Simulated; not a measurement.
# Ga in [Ar] 3d10 4s2 4p1: an all-electron calculation

Wanted: eigenvalues, radial structure and energy terms of neutral gallium.

Method: scalar-relativistic Kohn-Sham, r2SCAN, spin-unpolarised, spherical densities, finite nucleus. Code: a radial shooting solver on a logarithmic mesh, Libxc functionals.

## Step 1: Starting point

| Property | Result |
| --- | --- |
| element | gallium (Z = 31) |
| charge | 0 |
| electrons | 31 |
| configuration | [Ar] 3d10 4s2 4p1 |
| nuclear rms radius | 3.9973 fm |

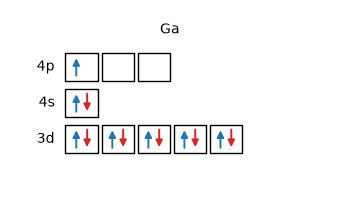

The shells outside the core, filled by Hund's rule for the drawing.

## Step 2: Self-consistent calculation

The run's settings:

```text
Z 31
configuration [Ar] 3d10 4s2 4p1 5s0 4d0
relativity scalar-relativistic
functional r2scan,r2scan
spin unpolarised
nucleus finite rms 3.9973 fm
c 137.035999084
```

**Question.** What will this run give?

The runs gave:

| quantity | value |
| --- | --- |
| total energy | -1944.24005 hartree |
| exchange-correlation share of it | 3.90 % |
| −T/E | 1.0170 |
| highest occupied level | 4p, -2.535 eV |
| most extended occupied level | 4p, <r> = 3.33 bohr |
| radius at density 0.001 e/bohr³ | 4.41 bohr |
| maxima of the radial density | 3 |
| ionisation energy, NIST | 5.999 (exp.) eV |

What this shows: The radial density shows 3 maxima for 4 occupied principal shells; where shells overlap, one shows as a shoulder or not at all. Relativity lifts −T/E to 1.017. The top level binds by 2.535 eV, 42 % of the NIST ionisation energy of 5.999 eV; the potential of a semilocal functional falls off too fast, so its top eigenvalue is too shallow. Spin polarisation and multiplet splitting are left out.

**Sources of the measured values.**

From NIST: ionisation energy of Ga 5.9993 eV.

Cost: the run behind this needed 0.1 s of wall time on one thread (processor not recorded).
